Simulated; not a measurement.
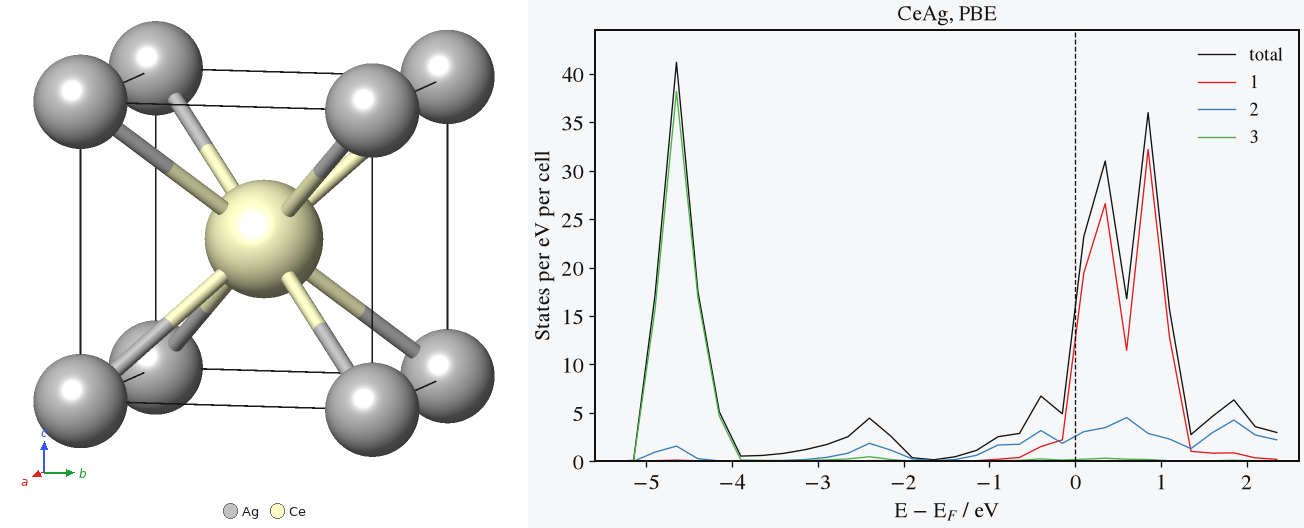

Density of states, beside the structure. Energies are counted from the Fermi level. The partial curves are projected on Löwdin-orthogonalised atomic shells.

System: CeAg, space group Pm-3m, 4 atoms in the cell, a database entry, rescaled.

Level of theory: DFT with PBE, PAW plane waves, spin-polarised, 6×6×3 k mesh, 420 eV cutoff.

**Assign each number in the legend. The candidates: Ag 4d, Ce 4f, Ce 5d.**

1 is Ce 4f; 2 is Ce 5d; 3 is Ag 4d.

**Metal or insulator, and how many states lie at the Fermi level?**

It is a metal. The density of states at the Fermi level isn't well fixed here: it changes fast, and within 0.3 eV it runs from 4.9 to 29 per eV and cell.

The run may have settled in a state above the lowest, so this need not be the ground state.

Timing: the run behind this (4 atoms in its input) took 32 s (wall time) on one thread (processor not recorded). The program was a development build.
